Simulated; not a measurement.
# Zone-centre vibrations of SnO

SnO in the orthorhombic space group Pmn2₁, with a = 3.308 Å, b = 5.632 Å and c = 3.689 Å. Zone-centre modes computed with PBEsol+D4 by linear response, at the computed lattice constants. Each line is drawn with a width of 12 cm⁻¹, chosen for the plot; the lines are those of transverse modes, and the longitudinal ones of polar modes lie higher.

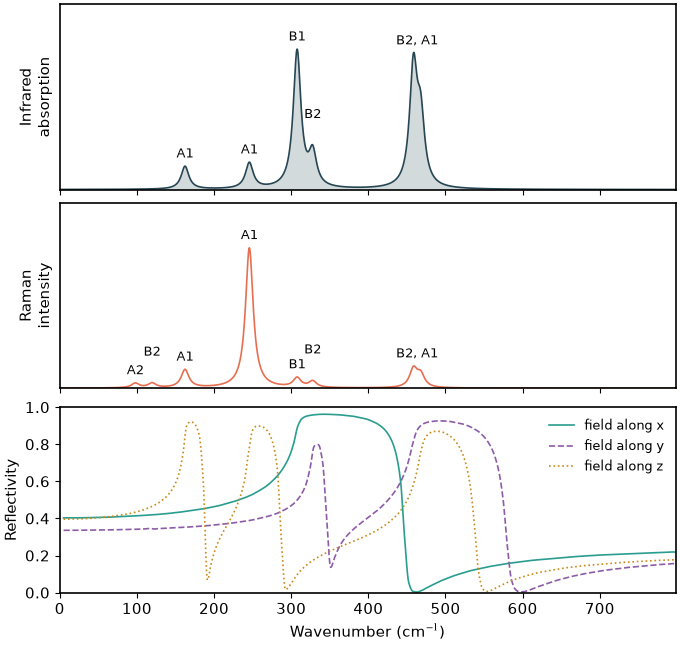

The primitive cell has four atoms, so there are 9 optical modes at the zone centre; they fall on nine frequencies. The strongest infrared line is the B1 one at 307.7 cm⁻¹. The strongest Raman line is the A1 one at 245.8 cm⁻¹. The crystal lacks a centre of inversion, which lets modes appear in both spectra: 162, 246, 308 and 328 cm⁻¹ among others. The mode at 411 cm⁻¹ has next to no strength in either spectrum. With the field along x more than 80 % of the light is reflected from about 305 to 430 cm⁻¹: the reststrahlen band. The reflectivity treats each mode as an oscillator whose damping is assumed to be 2 % of its frequency.

The run says nothing on whether this crystal structure is the stable one.

Measured cost: 19 min on 4 threads of Arm Neoverse N1, shared host (DFPT phonons and Raman tensors, PBEsol+D4, SnO, 4 atoms, k-mesh 8×4×8, cutoff 420 eV).
